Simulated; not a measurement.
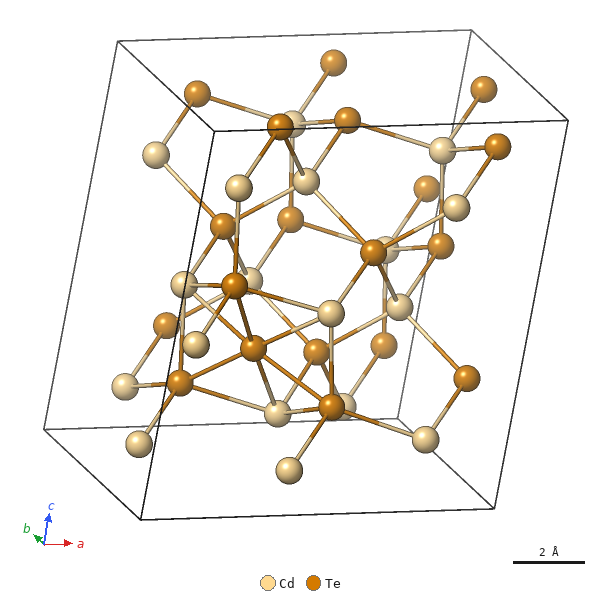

Ball-and-stick drawing of the structure, looking from a general direction. The wireframe shows the supercell. The host is CdTe, in a cell of 36 sites, and the cell is neutral.

> How does this supercell depart from the perfect host?

An interstitial tellurium atom. It is bonded to three Cd and three Te (about 2.7 to 2.8 Å to Cd, 2.6 to 2.8 Å to Te).

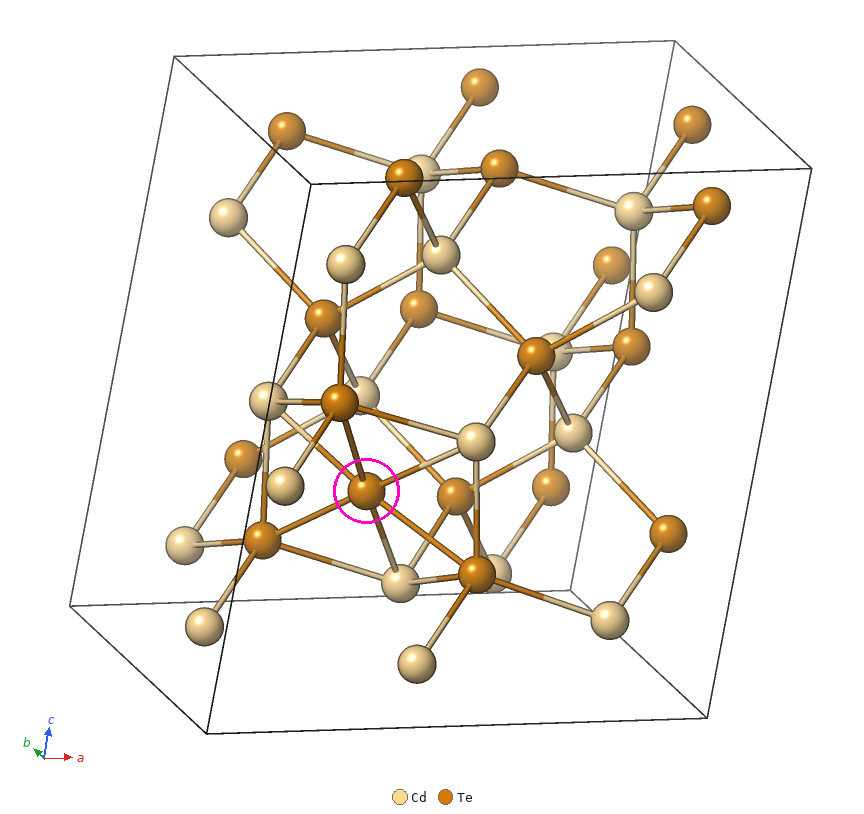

The same cell with a ring at the defect's site.

It goes back to a structure listed in the Materials Project, repeated into a supercell with a point defect put in. Earlier steps of the study may have refined or changed the cell and positions. It was set up as input for a calculation with the program.

The PBE relaxation behind this (37 atoms in its input) was stopped at its time limit after 35 min of wall time on 4 threads of Arm Neoverse V2, with a peak memory of 8 GiB. The machine was shared, so the time is rough. The program was a development build.
